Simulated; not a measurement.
# Ga₂HCl (quintet): one geometry, many settings

What do other methods and options give for Ga₂HCl (quintet) at this geometry, and how long do they take?

Program: an electronic-structure code, Gaussian basis. Level of theory: the settings change from run to run. These are calculated values, not measurements.

26 further runs of the same task are left out: 8 that didn't finish, 18 set aside as unsound or not needed.

## Step 1: The geometry

The geometry is a PBE0/def2-TZVP stationary point (not a proven minimum) of the parent state, kept for this charge and spin. No spin-orbit coupling is included. The filled d shell of Ga may be among the frozen orbitals whatever the setting's name suggests; the logs give the count.

4 atoms, charge 0, spin multiplicity 5.

Atoms are counted from 1 here; the program's logs count them from 0.

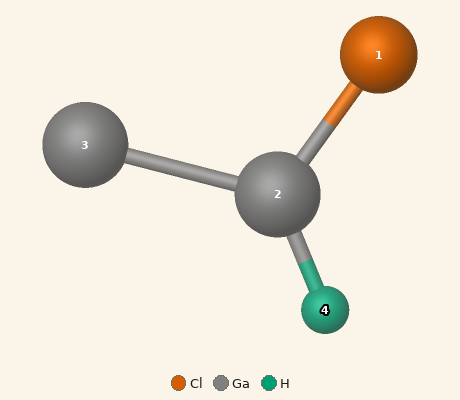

The geometry (chlorine orange, gallium grey, hydrogen teal); atoms are numbered from 1 in the order of the file.

## Step 2: HF/cc-pVDZ

File in.yaml:

```yaml
crystal:
  periodic: [false, false, false]
  atoms:
    - {symbol: Cl, position_ang: [0.000000, -0.840515, 2.118041]}
    - {symbol: Ga, position_ang: [0.000000, 0.691492, 0.592878]}
    - {symbol: Ga, position_ang: [0.000000, -0.296113, -1.683627]}
    - {symbol: H, position_ang: [0.000000, 2.214155, 0.951803]}
basis:
  gaussian: {orbitals: cc-pVDZ}
magnetization: {spin_polarized: true, initial_magnetization: 4}
hamiltonian: {xc: hf}
scf: {lower_state_search: off}
output: {orbitals: {seedname: orbitals}}
```

Run with:

```bash
$ dft run in.yaml --threads 1 --pin off --events-out ev --progress --plain --max-ram 2393MiB
```

The log of the run:

```text
Functional definition: HF
  name "HF"
  cite "Fock, Z. Phys. 61, 126 (1930) doi:10.1007/BF01340294"
  parent pbe
  exchange = exact_x
  correlation = 0
these checks for a lower state are left out or cut short: stability, starts, cluster_reference, orbital_swaps, neighbouring_geometries, increment
884 factors; integrals over basis functions are off by at most 8.0e-4 eV
mean field evaluation 1: about -117180.4193 eV, gradient 9.5e0 eV
mean field evaluation 2: about -117180.4277 eV, gradient 9.5e0 eV
mean field evaluation 4: about -117181.8877 eV, gradient 2.4e0 eV
mean field evaluation 8: about -117182.1525 eV, gradient 1.1e0 eV
mean field evaluation 16: about -117183.5510 eV, gradient 8.0e-5 eV
mean field -117183.55096793 eV, -4306.4160682078 hartree, gradient 2.2e-6 eV, S^2 6.010492; 0 other end points of the search recorded, 0 dependent functions left out
reference -117183.55096793 eV, -4306.4160682078 hartree; 42, 38 occupied and 35, 39 virtual orbitals, 884 factors
Total energy: -117183.55096793 eV, -4306.4160682078 hartree
Checks for a lower state left out: stability, starts, cluster_reference, orbital_swaps, neighbouring_geometries, increment
```

Wall time 2 s (1 thread of Arm Neoverse V2, shared host).

From the report: ⟨S²⟩ of the determinant 6.010 (pure quintet: 6.00).

## Step 3: CISD/6-31G

File in.yaml:

```yaml
crystal:
  periodic: [false, false, false]
  atoms:
    - {symbol: Cl, position_ang: [0.000000, -0.840515, 2.118041]}
    - {symbol: Ga, position_ang: [0.000000, 0.691492, 0.592878]}
    - {symbol: Ga, position_ang: [0.000000, -0.296113, -1.683627]}
    - {symbol: H, position_ang: [0.000000, 2.214155, 0.951803]}
basis:
  gaussian: {orbitals: 6-31G}
magnetization: {spin_polarized: false, initial_magnetization: 4}
correlation: {active_space: {ras: {orbitals: [5, 4, 31], electrons: 14, max_holes: 2, max_particles: 2}, fixed_orbitals: true}}
output: {forces: true}
```

Launched as before.

The log of the run:

```text
Functional definition: HF
  name "HF"
  cite "Fock, Z. Phys. 61, 126 (1930) doi:10.1007/BF01340294"
  parent pbe
  exchange = exact_x
  correlation = 0
675 factors; integrals over basis functions are off by at most 6.3e-4 eV
mean field evaluation 1: about -117163.1455 eV, gradient 1.1e1 eV
mean field evaluation 2: about -117163.1914 eV, gradient 1.1e1 eV
mean field evaluation 4: about -117164.9730 eV, gradient 3.4e0 eV
mean field evaluation 8: about -117166.0388 eV, gradient 1.1e0 eV
mean field evaluation 16: about -117166.0773 eV, gradient 2.2e-6 eV
mean field evaluation 32: about -117165.1994 eV, gradient 5.3e0 eV
mean field evaluation 64: about -117162.4497 eV, gradient 9.9e0 eV
mean field -117166.07725466 eV, -4305.7739210893 hartree, gradient 8.9e-6 eV, S^2 6.000000; 6 other end points of the search recorded, 0 dependent functions left out
reference -117166.07725466 eV, -4305.7739210893 hartree; 42, 38 occupied and 31, 35 virtual orbitals, 675 factors
state -117168.66838009 eV, -4305.8691431926 hartree
the calculation of the forces begins
Total energy: -117168.66838009 eV, -4305.8691431926 hartree
Atom 0 at     0.000000    -0.840515     2.118041 Å, force     0.000000    -0.992698     1.085224 eV/Å
Atom 1 at     0.000000     0.691492     0.592878 Å, force    -0.000000     0.780501    -0.193932 eV/Å
Atom 2 at     0.000000    -0.296113    -1.683627 Å, force     0.000000    -0.245671    -0.888068 eV/Å
Atom 3 at     0.000000     2.214155     0.951803 Å, force     0.000000     0.457868    -0.003224 eV/Å
Dipole moment:    -0.000000     0.432298    -0.058472 e Å
```

Run time: 41 s. Hardware: 1 thread of Arm Neoverse V2, shared host.

From the report: 326,322 determinants.

## Step 4: CISD/cc-pVDZ

File in.yaml:

```yaml
crystal:
  periodic: [false, false, false]
  atoms:
    - {symbol: Cl, position_ang: [0.000000, -0.840515, 2.118041]}
    - {symbol: Ga, position_ang: [0.000000, 0.691492, 0.592878]}
    - {symbol: Ga, position_ang: [0.000000, -0.296113, -1.683627]}
    - {symbol: H, position_ang: [0.000000, 2.214155, 0.951803]}
basis:
  gaussian: {orbitals: cc-pVDZ}
magnetization: {spin_polarized: false, initial_magnetization: 4}
correlation: {active_space: {ras: {orbitals: [5, 4, 35], electrons: 14, max_holes: 2, max_particles: 2}, fixed_orbitals: true}}
scf: {lower_state_search: off}
```

Launched as before.

The log of the run:

```text
Functional definition: HF
  name "HF"
  cite "Fock, Z. Phys. 61, 126 (1930) doi:10.1007/BF01340294"
  parent pbe
  exchange = exact_x
  correlation = 0
these checks for a lower state are left out or cut short: stability, starts, cluster_reference, orbital_swaps, neighbouring_geometries, increment
884 factors; integrals over basis functions are off by at most 8.0e-4 eV
mean field evaluation 1: about -117180.5150 eV, gradient 1.0e1 eV
mean field evaluation 2: about -117180.5230 eV, gradient 1.0e1 eV
mean field evaluation 4: about -117182.2464 eV, gradient 3.8e0 eV
mean field evaluation 8: about -117183.4615 eV, gradient 5.7e-1 eV
mean field evaluation 16: about -117183.4665 eV, gradient 1.7e-6 eV
mean field -117183.46645699 eV, -4306.4129624879 hartree, gradient 1.7e-6 eV, S^2 6.000000; 0 other end points of the search recorded, 0 dependent functions left out
reference -117183.46645699 eV, -4306.4129624879 hartree; 42, 38 occupied and 35, 39 virtual orbitals, 884 factors
state -117189.22073391 eV, -4306.6244282644 hartree
Total energy: -117189.22073391 eV, -4306.6244282644 hartree
Checks for a lower state left out: stability, starts, cluster_reference, orbital_swaps, neighbouring_geometries, increment
```

It took 29 s on 1 thread of Arm Neoverse V2, shared host.

From the report: 413,144 determinants.

## Step 5: BCCD(T) on ROHF/cc-pVDZ

in.yaml: that of step 4 with these lines changed.

```diff
@@ -10,3 +10,3 @@
 magnetization: {spin_polarized: false, initial_magnetization: 4}
-correlation: {active_space: {ras: {orbitals: [5, 4, 35], electrons: 14, max_holes: 2, max_particles: 2}, fixed_orbitals: true}}
-scf: {lower_state_search: off}
+correlation: {method: bccd_t, electrons: outside_noble_gas}
+accuracy: high
```

Launched as before.

The log of the run:

```text
Functional definition: HF
  name "HF"
  cite "Fock, Z. Phys. 61, 126 (1930) doi:10.1007/BF01340294"
  parent pbe
  exchange = exact_x
  correlation = 0
1646 factors; integrals over basis functions are off by at most 4.5e-9 eV
mean field evaluation 1: about -117180.5072 eV, gradient 1.0e1 eV
mean field evaluation 2: about -117180.5218 eV, gradient 1.0e1 eV
mean field evaluation 4: about -117182.2452 eV, gradient 3.8e0 eV
mean field evaluation 8: about -117183.4593 eV, gradient 5.7e-1 eV
mean field evaluation 16: about -117183.4668 eV, gradient 3.4e-6 eV
mean field evaluation 32: about -117181.5299 eV, gradient 4.3e-1 eV
mean field evaluation 64: about -117183.4314 eV, gradient 1.7e0 eV
mean field evaluation 96: about -117178.3026 eV, gradient 1.5e1 eV
mean field evaluation 128: about -117180.6713 eV, gradient 2.5e-2 eV
mean field evaluation 160: about -117180.9431 eV, gradient 4.4e0 eV
mean field evaluation 192: about -117179.1997 eV, gradient 2.9e-1 eV
mean field evaluation 224: about -117179.3523 eV, gradient 2.5e-3 eV
mean field evaluation 256: about -117181.5337 eV, gradient 2.4e-3 eV
mean field evaluation 288: about -117180.8021 eV, gradient 1.8e0 eV
mean field evaluation 320: about -117180.8393 eV, gradient 7.9e-2 eV
mean field evaluation 352: about -117181.0566 eV, gradient 7.6e-2 eV
mean field -117183.46678182 eV, -4306.4129744254 hartree, gradient 4.6e-8 eV, S^2 6.000000; 10 other end points of the search recorded, 0 dependent functions left out
mean field evaluation 384: about -117181.9163 eV, gradient 1.7e0 eV
determinant -117183.46678182 eV, -4306.4129744254 hartree, with singles and doubles -117189.77461188 eV, -4306.6447829042 hartree
determinant -117181.53370203 eV, -4306.3419350532 hartree, with singles and doubles -117188.30285583 eV, -4306.5906968672 hartree
determinant -117181.08089770 eV, -4306.3252948010 hartree, with singles and doubles -117187.61934855 eV, -4306.5655784379 hartree
determinant -117180.67131554 eV, -4306.3102429343 hartree, with singles and doubles -117187.65144902 eV, -4306.5667581085 hartree
determinant -117180.49344262 eV, -4306.3037062250 hartree, with singles and doubles -117187.13894854 eV, -4306.5479240632 hartree
determinant -117180.04720172 eV, -4306.2873071746 hartree, with singles and doubles -117186.77369788 eV, -4306.5345013489 hartree
33 core orbitals not correlated: weight in the atoms' cores, before any rotation towards them, 0.989 or more for the frozen orbitals, at most 0.014 for the correlated occupied ones
reference -117183.46678182 eV, -4306.4129744254 hartree; 9, 5 occupied and 35, 39 virtual orbitals, 1646 factors
second order -5.47166123 eV of doubles, -0.01772802 eV of singles
cycle   1  -6.30624147 eV  change    1.6e-3 eV  update   1.6e-2
cycle   2  -6.30613877 eV  change    1.0e-4 eV  update   6.0e-3
cycle   3  -6.30394699 eV  change    2.2e-3 eV  update   4.7e-3
cycle   4  -6.30342446 eV  change    5.2e-4 eV  update   3.3e-3
cycle   5  -6.30490873 eV  change   -1.5e-3 eV  update   1.7e-3
cycle   6  -6.30466786 eV  change    2.4e-4 eV  update   7.3e-4
cycle   7  -6.30470488 eV  change   -3.7e-5 eV  update   2.3e-4
cycle   8  -6.30473163 eV  change   -2.7e-5 eV  update   1.1e-4
cycle   9  -6.30470858 eV  change    2.3e-5 eV  update   4.1e-5
cycle  10  -6.30470295 eV  change    5.6e-6 eV  update   1.8e-5
cycle  11  -6.30470637 eV  change   -3.4e-6 eV  update   7.6e-6
cycle  12  -6.30470481 eV  change    1.6e-6 eV  update   3.8e-6
cycle  13  -6.30470431 eV  change    5.0e-7 eV  update   1.9e-6
cycle  14  -6.30470420 eV  change    1.1e-7 eV  update   1.0e-6
cycle  15  -6.30470376 eV  change    4.4e-7 eV  update   6.4e-7
cycle  16  -6.30470395 eV  change   -1.9e-7 eV  update   3.8e-7
cycle  17  -6.30470401 eV  change   -6.4e-8 eV  update   2.3e-7
cycle  18  -6.30470405 eV  change   -3.9e-8 eV  update   1.3e-7
cycle  19  -6.30470397 eV  change    7.9e-8 eV  update   7.7e-8
cycle  20  -6.30470393 eV  change    3.7e-8 eV  update   4.7e-8
cycle  21  -6.30470393 eV  change    3.4e-9 eV  update   3.1e-8
cycle  22  -6.30470401 eV  change   -7.4e-8 eV  update   8.3e-8
cycle  23  -6.30470403 eV  change   -2.3e-8 eV  update   3.1e-8
cycle  24  -6.30470404 eV  change   -1.2e-8 eV  update   1.6e-8
cycle  25  -6.30470404 eV  change   -3.3e-9 eV  update   1.1e-8
cycle  26  -6.30470404 eV  change   5.1e-10 eV  update   7.0e-9
cycle  27  -6.30470404 eV  change   8.0e-10 eV  update   4.0e-9
cycle  28  -6.30470404 eV  change   4.1e-11 eV  update   2.0e-9
cycle  29  -6.30470404 eV  change  -1.2e-10 eV  update  8.9e-10
perturbative correction -0.19273409 eV, -0.0070828473 hartree
Total energy: -117189.96421996 eV, -4306.6517508728 hartree
```

Wall time 54 s (1 thread of Arm Neoverse V2, shared host); peak memory 0.4 GiB.

From the report: correlation -6.4974 eV; largest double amplitude 0.05.

## Step 6: CASSCF(4,6)/STO-3G

in.yaml: that of step 5 with these lines changed.

```diff
@@ -8,5 +8,5 @@
 basis:
-  gaussian: {orbitals: cc-pVDZ}
+  gaussian: {orbitals: STO-3G, fitting: {mean_field: def2-universal-jkfit}}
 magnetization: {spin_polarized: false, initial_magnetization: 4}
-correlation: {method: bccd_t, electrons: outside_noble_gas}
-accuracy: high
+correlation: {active_space: {window: {electrons: 4, orbitals: 6}, states: [{multiplicity: 5, weights: [0.5, 1, 0.5]}], root: 1}}
+output: {forces: true}
```

Same command.

The log of the run:

```text
Functional definition: HF
  name "HF"
  cite "Fock, Z. Phys. 61, 126 (1930) doi:10.1007/BF01340294"
  parent pbe
  exchange = exact_x
  correlation = 0
678 factors; integrals over basis functions are off by at most 1.6e-2 eV
mean field evaluation 1: about -115833.4274 eV, gradient 2.5e1 eV
mean field evaluation 2: about -115824.5660 eV, gradient 2.7e1 eV
mean field evaluation 4: about -115838.7022 eV, gradient 1.6e1 eV
mean field evaluation 8: about -115841.2041 eV, gradient 3.6e0 eV
mean field evaluation 16: about -115841.4318 eV, gradient 2.7e-1 eV
mean field evaluation 32: about -115843.9341 eV, gradient 9.3e-1 eV
mean field evaluation 64: about -115835.9836 eV, gradient 3.0e1 eV
mean field evaluation 96: about -115843.9338 eV, gradient 2.0e-1 eV
mean field evaluation 128: about -115841.2559 eV, gradient 7.4e0 eV
mean field evaluation 160: about -115843.8894 eV, gradient 2.2e-1 eV
mean field evaluation 192: about -115842.3285 eV, gradient 1.7e-6 eV
mean field -115843.94444989 eV, -4257.1864366877 hartree, gradient 2.5e-6 eV, S^2 6.000000; 16 other end points of the search recorded, 0 dependent functions left out
reference -115843.94444989 eV, -4257.1864366877 hartree; 42, 38 occupied and 4, 8 virtual orbitals, 678 factors
state -115843.67638131 eV, -4257.1765853491 hartree
state -115843.03636579 eV, -4257.1530652127 hartree
state -115840.13274658 eV, -4257.0463591748 hartree
the calculation of the forces begins
Total energy: -115843.03636579 eV, -4257.1530652127 hartree
Atom 0 at     0.000000    -0.840515     2.118041 Å, force     0.000000    -0.495907     1.035709 eV/Å
Atom 1 at     0.000000     0.691492     0.592878 Å, force    -0.000000     2.288047     0.584038 eV/Å
Atom 2 at     0.000000    -0.296113    -1.683627 Å, force     0.000000    -0.682383    -1.773448 eV/Å
Atom 3 at     0.000000     2.214155     0.951803 Å, force     0.000000    -1.109757     0.153702 eV/Å
Dipole moment:     0.000000     0.380018    -0.332914 e Å
```

Wall time 37 s (1 thread of Arm Neoverse V2, shared host).

From the report: 15 determinants; active occupations (of the averaged states) 1.00, 1.00, 0.76, 0.74, 0.49, 0.01.

## Step 7: The runs in one table

```csv
level,correlated,functions,energy (eV),time
HF/cc-pVDZ,,77,-117183.5510,2 s
CISD/6-31G,outside noble gas,73,-117168.6684,41 s
CISD/cc-pVDZ,outside noble gas,77,-117189.2207,29 s
BCCD(T) on ROHF/cc-pVDZ,outside noble gas,77,-117189.9642,54 s
"CASSCF(4,6)/STO-3G (excited root 1 of an average)",,46,-115843.0364,37 s
```

## Step 8: What came out

| quantity | value |
| --- | --- |
| runs | 5 |
| quickest | HF/cc-pVDZ, 2 s |
| slowest | BCCD(T) on ROHF/cc-pVDZ, 54 s |

What this shows: Total energies in different bases, with other cores or another treatment of relativity can't be set against each other. BCCD(T) on ROHF/cc-pVDZ took 26 times as long as HF/cc-pVDZ; the jobs differ in more than the method.
